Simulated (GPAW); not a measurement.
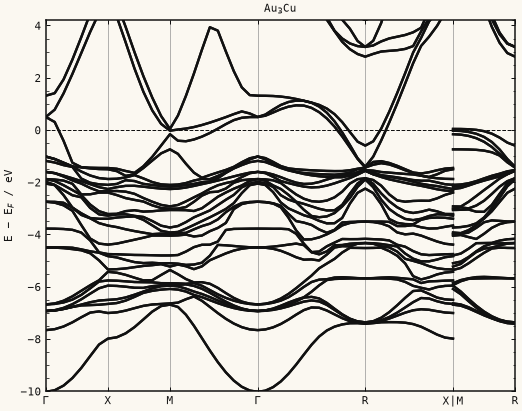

Band structure. Energies are counted from the Fermi level.

System: Au₃Cu, space group Pm-3m, 4 atoms in the cell; cubic a = 3.980 Å.

Computed with GPAW 26.7.0: PBEsol, PAW data sets generated in the run's folder for this functional, spin-orbit coupling, no magnetisation, 7×7×7 k mesh, 600 eV cutoff, Fermi-Dirac smearing of 0.05 eV.

Question: Is there a gap at the Fermi level?

Answer: A metal: 6 spinor bands cross the Fermi level along this path (the two partners of a degenerate pair count as two).

Question: Which levels at Γ lie nearest to the Fermi level?

Answer: At Γ the nearest levels lie 1.02 eV below and 0.49 eV above the Fermi level.

Spin-orbit coupling was added after a scalar SCF, so levels and gaps hold it while energy, forces, pressure and moments don't. This program's spin-orbit splittings come out too wide for heavy elements. Bands are joined in order of energy, so crossings between the computed points show as kinks or gaps.

The PBEsol band structure behind this (4 atoms in its input) took 1.9 min (wall time) on one thread of Arm Neoverse V2. The host was shared, so the time is rough.
